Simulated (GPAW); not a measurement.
**Cs2O (R-3m): G0W0 on several meshes in GPAW**

Wanted: mesh dependence and cost of G0W0 for Cs2O (R-3m).

Method: LDA and many-body steps on it, plane waves, in GPAW 26.7.0.

## (1) The structure

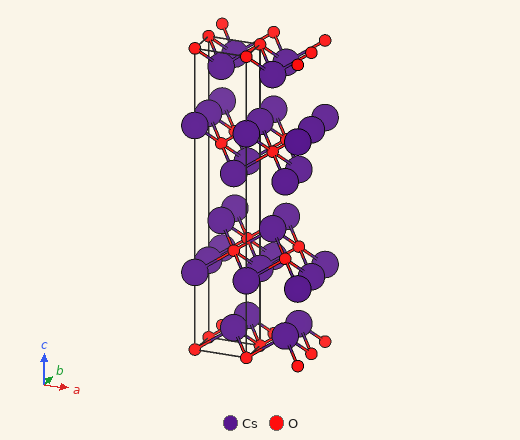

The starting structure, seen slightly off an axis (caesium purple, oxygen red). 2×2×1 cells are drawn. This picture shows the conventional cell, with its axes. Bonds to atoms that aren't drawn are left out. Some periodic images of atoms are drawn too.

As a file:

```xyz
3
Lattice="2.1280 1.2286 6.3300 -2.1280 1.2286 6.3300 0.0000 -2.4572 6.3300" Properties=species:S:1:pos:R:3 pbc="T T T"
Cs    0.0000    0.0000    4.8614
Cs    0.0000    0.0000   14.1286
O     0.0000    0.0000    0.0000
```

The cell and positions come from the Crystallography Open Database and are kept as given unless a step says otherwise. Spin-orbit coupling is left out unless a step names it.

## (2) Empty states on the mesh, 4×4×4 mesh, 235 bands

This step: GPAW 26.7.0; DFT, LDA, plane waves, PAW.

The sums over transitions need many empty states on a uniform mesh; this step solves for them.

File run.py:

```python
import json
import numpy as np
from gpaw.mpi import world
from gpaw import GPAW

calc = GPAW('gs.gpw').fixed_density(kpts={'size': (4, 4, 4), 'gamma': True},
    nbands=274,
    convergence={'bands': 235},
    txt='nscf.txt')
calc.write('full.gpw', mode='all')
res = {}
kpts = calc.get_ibz_k_points()
res['kpts'] = kpts
res['eigenvalues'] = [calc.get_eigenvalues(kpt=k) for k in range(len(kpts))]
res['n_electrons'] = calc.get_number_of_electrons()

if world.rank == 0:
    with open('result.json', 'w') as f:
        json.dump(res, f, default=lambda x: x.tolist())
```

Started as:

```sh
mpirun -n 4 gpaw python run.py
```

Numbers of over 12 decimals in the logs are rounded to 6 here.

The program printed:

```text
Diagonalizing LCAO Hamiltonian
Converting LCAO to pw mode
convergence criteria:
- Maximum integral of absolute [eigenst]ate change: 4e-08 eV^2 / valence electron
maximum number of iterations: 100

SCF iterations
|iter     |     time |      energy | eigst |  dens |
|iter:   1|  |             | +4.66 |       |
|iter:   2|  |             | +3.51 |       |
|iter:   3|  |             | +2.44 |       |
[...]
|iter:  15|  |             | -6.81 |       |
|iter:  16|  |             | -7.17 |       |
|iter:  17|  |             | -7.46c|       |
SCF steps: 17
  __  _  _
 | _ |_)|_||  |
 |__||  | ||/\| - 26.7.0

Input parameters:
  mode=PW(ecut=600.0),
  convergence={'bands': 235},
  gpts=array([40, 40, 40]),
  kpts=MonkhorstPack(size=(4, 4, 4), gamma=True),
  maxiter=100,
  nbands=274,
  occupations=Occupations(name='fermi-dirac', width=0.001, fixmagmom=False),
  parallel={},
  xc=XC(name='LDA')
# Writing to full.gpw (mode='all')
  [... matrices ...]

timing:  # [seconds]
  Total: 0.071  # ━━━━━━━━━━━━━━━━━━━━━━━━━━━━━━━━━━━━━━━━━━━━━━━━━━━━━━━━━━━
```

Elapsed: 3.8 min, on 4 MPI ranks of Arm Neoverse V1, shared host; peak memory 1.3 GiB; 15 min of CPU time.

This step gave:

- gap: 0.9453 eV
- k of the valence top: 0.5, 0, 0
- k of the conduction bottom: 0, 0, 0
- least direct gap: 1.576 eV
- k points computed: 13
- lowest point of the top converged band, above the valence top: 89.6274 eV

On this mesh the gap is 0.945 eV.

## (3) 4×4×4

G0W0 replaces the xc potential by the self-energy, built once from these orbitals. Only a window of levels is corrected, while the sums run over the empty bands that the input names.

This step: G0W0 on LDA, plane waves, PAW.

File run.py:

```python
import json
import numpy as np
from gpaw.mpi import world
from gpaw.response.g0w0 import G0W0

gw = G0W0('full.gpw',
    filename='gw',
    kpts=[0, 6],
    bands=(10, 14),
    ecut=60,
    nbands=104,
    integrate_gamma='WS',
    ppa=True)
gw.calculate()
res = {mode: {k: v for k, v in r.items() if k != 'sigma_eskwn'}
       for mode, r in gw.all_results.items()}

if world.rank == 0:
    with open('result.json', 'w') as f:
        json.dump(res, f, default=lambda x: x.tolist())
```

Started as:

```sh
mpirun -n 4 gpaw python run.py
```

The program printed:

```text
Using integrator: PointIntegrator
FrequencyGridDescriptor(from 0.000+0.000j to 0.000+27.211j eV, 2 points)
Nonperiodic BCs:  [False False False]
Using integrator: PointIntegrator
FrequencyGridDescriptor(from 0.000+0.000j to 0.000+27.211j eV, 2 points)
Nonperiodic BCs:  [False False False]
  ___  _ _ _
 |   || | | |
 | | || | | |
 |__ ||_____|
 |___|

BZ k-points: Symmetries present (total): 12

  [... matrices ...]
64 k-points: 4 x 4 x 4 Monkhorst-Pack grid + [1/8,1/8,1/8]
13 k-points in the irreducible part of the Brillouin zone
       k-points in crystal coordinates                weights
   0:     0.00000000    0.00000000    0.00000000          1/64
   1:     0.25000000    0.00000000   -0.25000000          6/64
   2:     0.25000000    0.00000000    0.00000000          6/64
   3:     0.25000000    0.25000000   -0.25000000          6/64
   4:     0.25000000    0.25000000    0.00000000          6/64
   5:     0.25000000    0.25000000    0.25000000          2/64
   6:     0.50000000    0.00000000    0.00000000          3/64
   7:     0.50000000    0.25000000   -0.25000000          6/64
   8:     0.50000000    0.25000000    0.00000000         12/64
   9:     0.50000000    0.25000000    0.25000000          6/64
          ...
  12:     0.50000000    0.50000000    0.50000000          1/64

Distributing spins, k-points and bands (1 x 2 x 4) over 4 processes
Number of blocks: 1

Quasi particle states:
k-points (IBZ indices): [0, 6]
Band range: (10, 14)
  [... matrices ...]
Computational parameters:
Plane wave cut-off: 60 eV
Number of bands: 104
Coulomb cutoff: None
Broadening: 0.1 eV

fxc modes: GW
Kernel: RPA
Using Godby-Needs plasmon-pole approximation:
  Fitting energy: i*E0, E0 = 1.000 Hartree
Summing all q:

Calculating screened Coulomb potential
No Coulomb truncation
FrequencyGridDescriptor(from 0.000+0.000j to 0.000+27.211j eV, 2 points)
Removing empty qpoint cache files...

Calculating chi0 body with:
    Ground state adapter containing:
    Number of spins: 1
    Number of kpoints: 64
    Number of irreducible kpoints: 13
    Number of completely occupied states: 12
    Number of partially occupied states: 12
    Occupied states memory: 11.71875 M / cpu

    Linear response parametrization:
    q_c: [0.0, 0.0, 0.0]
    Number of frequency points: 2
    Planewave cutoff: 60.0
    Number of bands: 104
    Number of planewaves: 103
    Broadening (eta): 1e-06
    comm.size: 4
    kncomm.size: 4
    blockcomm.size: 1

    Memory estimate of potentially large arrays:
        chi0_wGG: 0.323761 M / cpu
Integrating chi0 body.

Symmetries of q_c:
    Direct symmetries (Uq -> q): 12
    Indirect symmetries (TUq -> q): 0
In total 12 allowed symmetries.

  [... matrices ...]
13 groups of equivalent kpoints. 79.6875% reduction.

Integral kind: response function
Integrating chi0 head and wings.

Symmetries of q_c:
    Direct symmetries (Uq -> q): 12
    Indirect symmetries (TUq -> q): 0
In total 12 allowed symmetries.

  [... matrices ...]
13 groups of equivalent kpoints. 79.6875% reduction.

Integral kind: response function wings

Calculating chi0 body with:
    Ground state adapter containing:
    Number of spins: 1
    Number of kpoints: 64
    Number of irreducible kpoints: 13
    Number of completely occupied states: 12
    Number of partially occupied states: 12
    Occupied states memory: 11.71875 M / cpu

    Linear response parametrization:
[... the further q-points ...]

Results:
f:      Occupation numbers
eps:     KS-eigenvalues [eV]
vxc:     KS vxc [eV]
exx:     Exact exchange [eV]
sigma:   Self-energies [eV]
dsigma:  Self-energy derivatives
Z:       Renormalization factors
qp:      QP-energies [eV]

k-point 0 (0): (0.000, 0.000, 0.000)                GW
band       f     eps     vxc     exx   sigma  dsigma       Z      qp
                                                                   GW
  10   1.000   4.502 -17.801 -22.489   4.549  -0.366   0.732   4.401
  11   1.000   4.502 -17.801 -22.489   4.549  -0.366   0.732   4.401
  12   0.000   6.078  -8.881  -4.831  -3.235  -0.189   0.841   6.764
  13   0.000   8.677 -12.075  -8.025  -2.756  -0.236   0.809   9.724

k-point 1 (6): (0.500, 0.000, 0.000)                GW
band       f     eps     vxc     exx   sigma  dsigma       Z      qp
                                                                   GW
  10   1.000   4.884 -18.752 -23.384   4.576  -0.358   0.736   4.843
  11   1.000   5.133 -19.029 -23.433   4.402  -0.349   0.741   5.132
  12   0.000   8.026  -9.709  -5.662  -3.123  -0.204   0.831   8.794
  13   0.000   8.347  -9.430  -4.841  -3.500  -0.197   0.836   9.257
```

Wall time 3 min (4 MPI ranks); peak memory 2.2 GiB; 12 min of CPU time.

This step gave:

```
G0W0 gap on the points computed              : 1.632 eV
least direct G0W0 gap on the computed points : 2.363 eV
Z at the valence top                         : 0.7414
Z at the conduction bottom                   : 0.8412
starting gap on the mesh                     : 0.9453 eV
k of the valence top                         : 0.5, 0, 0
k of the conduction bottom                   : 0, 0, 0
```

The gap on the mesh goes from 0.95 eV to 1.63 eV, a correction of +0.69 eV.

## (4) Empty states on the mesh, 2×2×2 mesh, 114 bands

This step: DFT, LDA, plane waves, PAW.

File run.py:

```python
import json
import numpy as np
from gpaw.mpi import world
from gpaw import GPAW

calc = GPAW('gs.gpw').fixed_density(kpts={'size': (2, 2, 2), 'gamma': True},
    nbands=133,
    convergence={'bands': 114},
    txt='nscf.txt')
calc.write('full.gpw', mode='all')
res = {}
kpts = calc.get_ibz_k_points()
res['kpts'] = kpts
res['eigenvalues'] = [calc.get_eigenvalues(kpt=k) for k in range(len(kpts))]
res['n_electrons'] = calc.get_number_of_electrons()

if world.rank == 0:
    with open('result.json', 'w') as f:
        json.dump(res, f, default=lambda x: x.tolist())
```

Started as:

```sh
mpirun -n 4 gpaw python run.py
```

The program printed:

```text
Diagonalizing LCAO Hamiltonian
Converting LCAO to pw mode
convergence criteria:
- Maximum integral of absolute [eigenst]ate change: 4e-08 eV^2 / valence electron
maximum number of iterations: 100

SCF iterations
|iter     |     time |      energy | eigst |  dens |
|iter:   1|  |             | +4.25 |       |
|iter:   2|  |             | +3.04 |       |
|iter:   3|  |             | +1.95 |       |
[...]
|iter:  12|  |             | -6.82 |       |
|iter:  13|  |             | -7.35 |       |
|iter:  14|  |             | -7.79c|       |
SCF steps: 14
  __  _  _
 | _ |_)|_||  |
 |__||  | ||/\| - 26.7.0

Input parameters:
  mode=PW(ecut=600.0),
  convergence={'bands': 114},
  gpts=array([40, 40, 40]),
  kpts=MonkhorstPack(size=(2, 2, 2), gamma=True),
  maxiter=100,
  nbands=133,
  occupations=Occupations(name='fermi-dirac', width=0.001, fixmagmom=False),
  parallel={},
  xc=XC(name='LDA')
# Writing to full.gpw (mode='all')
  [... matrices ...]

timing:  # [seconds]
  Total: 0.039  # ━━━━━━━━━━━━━━━━━━━━━━━━━━━━━━━━━━━━━━━━━━━━━━━━━━━━━━━━━━━
```

Elapsed: 25 s, on 4 MPI ranks; peak memory 1 GiB.

Numbers from this step:

```yaml
gap: 0.9453 eV
k_of_the_valence_top: 0.5, 0, 0
k_of_the_conduction_bottom: 0, 0, 0
least_direct_gap: 1.576 eV
k_points_computed: 4
lowest_point_of_the_top_converged_band_above_the_valence_top: 51.3803 eV
```

On this mesh the gap is 0.945 eV.

## (5) 2×2×2

This step: G0W0 on LDA, plane waves, PAW.

File run.py:

```python
import json
import numpy as np
from gpaw.mpi import world
from gpaw.response.g0w0 import G0W0

gw = G0W0('full.gpw',
    filename='gw',
    kpts=[0, 1],
    bands=(10, 14),
    ecut=60,
    nbands=104,
    integrate_gamma='WS',
    ppa=True)
gw.calculate()
res = {mode: {k: v for k, v in r.items() if k != 'sigma_eskwn'}
       for mode, r in gw.all_results.items()}

if world.rank == 0:
    with open('result.json', 'w') as f:
        json.dump(res, f, default=lambda x: x.tolist())
```

Started as:

```sh
mpirun -n 4 gpaw python run.py
```

The program printed:

```text
Using integrator: PointIntegrator
FrequencyGridDescriptor(from 0.000+0.000j to 0.000+27.211j eV, 2 points)
Nonperiodic BCs:  [False False False]
Using integrator: PointIntegrator
FrequencyGridDescriptor(from 0.000+0.000j to 0.000+27.211j eV, 2 points)
Nonperiodic BCs:  [False False False]
  ___  _ _ _
 |   || | | |
 | | || | | |
 |__ ||_____|
 |___|

BZ k-points: Symmetries present (total): 12

  [... matrices ...]
8 k-points: 2 x 2 x 2 Monkhorst-Pack grid + [1/4,1/4,1/4]
4 k-points in the irreducible part of the Brillouin zone
       k-points in crystal coordinates                weights
   0:     0.00000000    0.00000000    0.00000000          1/8
   1:     0.50000000    0.00000000    0.00000000          3/8
   2:     0.50000000    0.50000000    0.00000000          3/8
   3:     0.50000000    0.50000000    0.50000000          1/8

Distributing spins, k-points and bands (1 x 2 x 4) over 4 processes
Number of blocks: 1

Quasi particle states:
k-points (IBZ indices): [0, 1]
Band range: (10, 14)
  [... matrices ...]
Computational parameters:
Plane wave cut-off: 60 eV
Number of bands: 104
Coulomb cutoff: None
Broadening: 0.1 eV

fxc modes: GW
Kernel: RPA
Using Godby-Needs plasmon-pole approximation:
  Fitting energy: i*E0, E0 = 1.000 Hartree
Summing all q:

Calculating screened Coulomb potential
No Coulomb truncation
FrequencyGridDescriptor(from 0.000+0.000j to 0.000+27.211j eV, 2 points)
Removing empty qpoint cache files...

Calculating chi0 body with:
    Ground state adapter containing:
    Number of spins: 1
    Number of kpoints: 8
    Number of irreducible kpoints: 4
    Number of completely occupied states: 12
    Number of partially occupied states: 12
    Occupied states memory: 11.71875 M / cpu

    Linear response parametrization:
    q_c: [0.0, 0.0, 0.0]
    Number of frequency points: 2
    Planewave cutoff: 60.0
    Number of bands: 104
    Number of planewaves: 103
    Broadening (eta): 1e-06
    comm.size: 4
    kncomm.size: 4
    blockcomm.size: 1

    Memory estimate of potentially large arrays:
        chi0_wGG: 0.323761 M / cpu
Integrating chi0 body.

Symmetries of q_c:
    Direct symmetries (Uq -> q): 12
    Indirect symmetries (TUq -> q): 0
In total 12 allowed symmetries.

  [... matrices ...]
4 groups of equivalent kpoints. 50.0% reduction.

Integral kind: response function
Integrating chi0 head and wings.

Symmetries of q_c:
    Direct symmetries (Uq -> q): 12
    Indirect symmetries (TUq -> q): 0
In total 12 allowed symmetries.

  [... matrices ...]
4 groups of equivalent kpoints. 50.0% reduction.

Integral kind: response function wings

Calculating chi0 body with:
    Ground state adapter containing:
    Number of spins: 1
    Number of kpoints: 8
    Number of irreducible kpoints: 4
    Number of completely occupied states: 12
    Number of partially occupied states: 12
    Occupied states memory: 11.71875 M / cpu

    Linear response parametrization:
[... the further q-points ...]

Results:
f:      Occupation numbers
eps:     KS-eigenvalues [eV]
vxc:     KS vxc [eV]
exx:     Exact exchange [eV]
sigma:   Self-energies [eV]
dsigma:  Self-energy derivatives
Z:       Renormalization factors
qp:      QP-energies [eV]

k-point 0 (0): (0.000, 0.000, 0.000)                GW
band       f     eps     vxc     exx   sigma  dsigma       Z      qp
                                                                   GW
  10   1.000   4.502 -17.801 -22.660   4.744  -0.373   0.728   4.419
  11   1.000   4.502 -17.801 -22.660   4.744  -0.373   0.728   4.419
  12   0.000   6.078  -8.881  -4.644  -3.469  -0.201   0.833   6.718
[...]
k-point 1 (1): (0.500, 0.000, 0.000)                GW
band       f     eps     vxc     exx   sigma  dsigma       Z      qp
                                                                   GW
[...]
12   0.000   8.026  -9.709  -5.533  -3.284  -0.213   0.824   8.761
  13   0.000   8.347  -9.430  -4.874  -3.584  -0.209   0.827   9.152
```

The job ended after 17 s (4 MPI ranks; peak memory 1.7 GiB).

This step gave:

```yaml
g0w0_gap_on_the_points_computed: 1.527 eV
least_direct_g0w0_gap_on_the_computed_points: 2.299 eV
z_at_the_valence_top: 0.7357
z_at_the_conduction_bottom: 0.8326
starting_gap_on_the_mesh: 0.9453 eV
k_of_the_valence_top: 0.5, 0, 0
k_of_the_conduction_bottom: 0, 0, 0
```

Against G0W0 in GPAW (4×4×4 mesh, 104 bands, screening to 60 eV, Godby-Needs plasmon pole), the gap moves by −0.105 eV.

## (6) The runs together

Times are wall times on 4 MPI ranks of Arm Neoverse V1, shared host, good to a factor of about two.

```csv
run,mesh,bands,screening cutoff (eV),DFT gap (eV),gap on the mesh (eV),direct (eV),time
4×4×4,4×4×4,104,60,0.945,1.632,2.363,3 min
2×2×2,2×2×2,104,60,0.945,1.527,2.299,17 s
```

## (7) Summary of results

| Quantity | Value |
| --- | --- |
| 4×4×4 | 1.632 eV |
| 2×2×2 | 1.527 eV |
| known limits | not at the basis limit; no spin-orbit coupling; coarse k mesh |

In words: 2×2×2: −0.105 eV against 4×4×4. Bands and cutoff are finite, so the gap is not at the basis limit. The miss can reach some tenths of an eV and take either sign; the mesh is an error of its own. These stock PAW sets were not made for GW. In the G0W0 runs levels were corrected at 2 k points alone, so a gap called «on the mesh» is the least over those, and an edge elsewhere would be missed. The many-body steps are scalar-relativistic: spin-orbit coupling is not in them.

[Paths, hosts, dates, memory and timing lines, banners, echoed tables and standing remarks are left out of the program output.]

[Logs are printed without paths, hosts, clocks, repeated set-up lines and the standing remarks that a program may print on its own settings, such as how far it seeks lower states.]

[Runs of the session that timed out or met a known fault of the program may be left out.]

[Hosts, paths, dates, database ids (printed as entryN), source tags and the programs' standing remarks are cut or masked in the printed files.]
